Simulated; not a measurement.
# How the atoms sit in CdCu₂SnS₄

CdCu₂SnS₄ in the tetragonal space group I4̄2m; a = 5.529 Å and c = 10.832 Å. The picture shows the structure after relaxing cell and atoms with PBEsol.

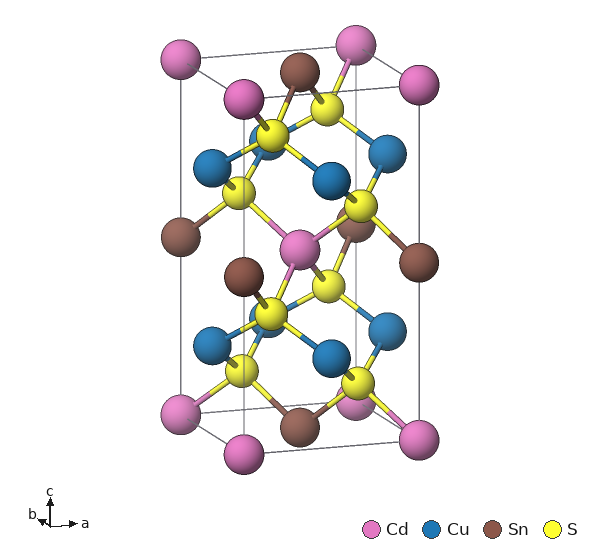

An atom on a face belongs half to this cell, one on an edge a quarter and one at a corner an eighth, since the neighbouring cells share it. That gives:

| element | place | drawn | share of each | atoms |
| --- | --- | --- | --- | --- |
| Cd | at a corner | 8 | 1/8 | 1 |
| Cd | inside | 1 | 1 | 1 |
| Cu | on a face | 8 | 1/2 | 4 |
| Sn | on an edge | 4 | 1/4 | 1 |
| Sn | on a face | 2 | 1/2 | 1 |
| S | inside | 8 | 1 | 8 |

So the cell holds 2 Cd, 4 Cu, 2 Sn and 8 S, which is two formula units of CdCu₂SnS₄.

Its volume is 331.09 Å³ and the atoms in it weigh 972.91 u, so the density is 972.91 × 1.6605 / 331.09 = 4.88 g/cm³.

The structure is taken as given: this run doesn't tell whether it is the form that the compound takes at room conditions.

Cost of the run (cell relaxation, PBEsol, CdCu2SnS4, 8 atoms, k-mesh 8×8×8, cutoff 420 eV): 89 s of wall time on 4 threads of Arm Neoverse V1, shared host.
